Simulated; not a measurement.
# NaI: electron bands by LDA and r²SCAN

NaI in the tetragonal space group I4₁/amd, with a = 4.301 Å and c = 14.455 Å. The same cell and path were run with LDA and r²SCAN. Each set has its zero at its own valence-band top.

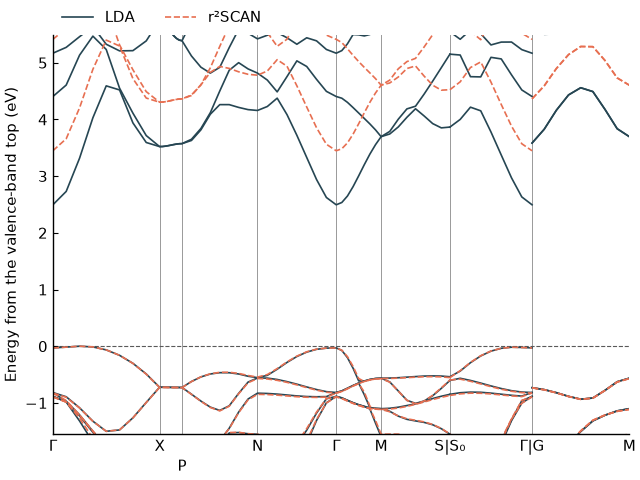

| functional | gap on the path (eV) | smallest vertical gap (eV) | valence top | conduction bottom |
| --- | --- | --- | --- | --- |
| LDA | 2.49 | 2.52 | between Γ and X (about 25 % of the way from Γ) | Γ |
| r²SCAN | 3.45 | 3.48 | between Γ and X (about 25 % of the way from Γ) | Γ |

r²SCAN gives the widest gap on this path, 3.45 eV, and LDA the narrowest, 2.49 eV: 0.96 eV apart. Both band edges stay at the same points. No spin–orbit coupling is included, which for I changes the bands noticeably. This is not the usual form of NaI, which has the space group Fm3̄m.

Values given without a source come from calculations.

Measured cost of the runs behind these results (NaI, 4 atoms, k-mesh 10×10×10), all on 2 threads of Intel Xeon 6975P-C (Granite Rapids), shared host:

| run | level | cutoff | dense mesh | wall time |
| --- | --- | --- | --- | --- |
| cell relaxation | LDA | 420 eV | – | 11 s |
| SCF, dense-mesh levels and bands, from a saved state | LDA | 420 eV | 16×16×16 | 19 s |
| SCF | r2SCAN | 500 eV | – | 13 s |
| SCF, dense-mesh levels and bands, from a saved state | r2SCAN | 500 eV | 16×16×16 | 35 s |
